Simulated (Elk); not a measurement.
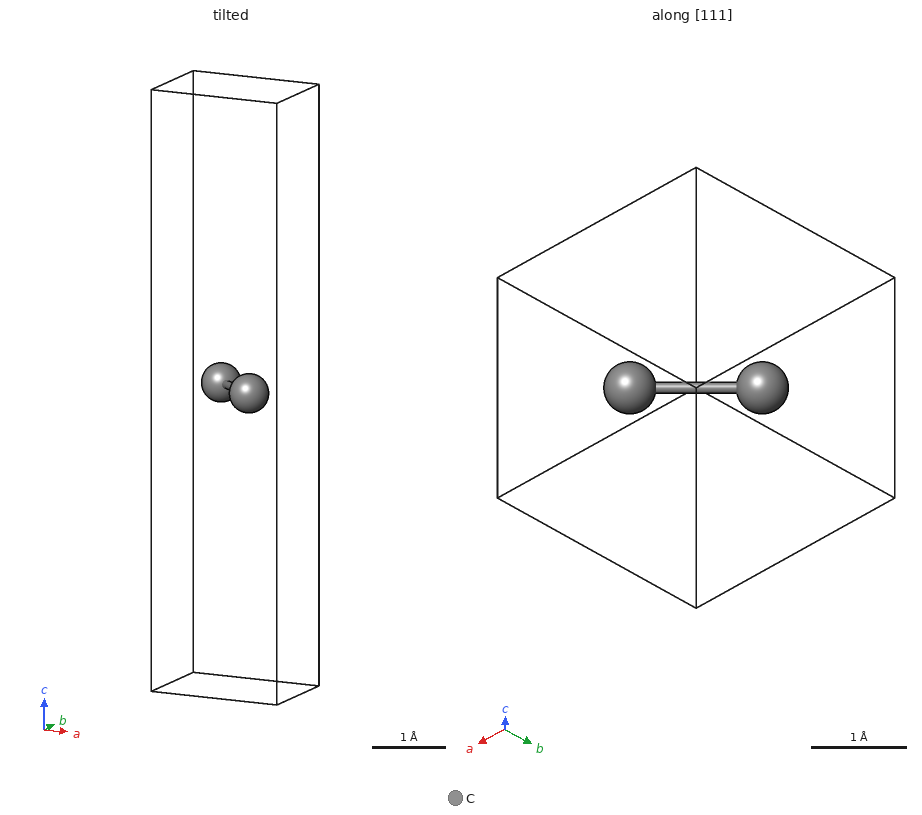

An orthographic ball-and-stick view of the structure, slightly off an axis and along [111]. Atoms at the boundary of the simulation cell (the box) are drawn once for each face, edge or corner they touch.

Summary of the structure:

The element is carbon. The cell holds two atoms. The coordination shell of C holds three C in a trigonal planar arrangement at about 1.4 Å. The bonds build C layers parallel to (001).

Provenance: a structure listed in the Materials Project. The cell was then strained or its atoms displaced on purpose. It was set up as input for a calculation with Elk.

Time and hardware: the Elk run behind this (2 atoms in its input) was stopped at its time limit after 15 min of wall time on one thread (processor not recorded).
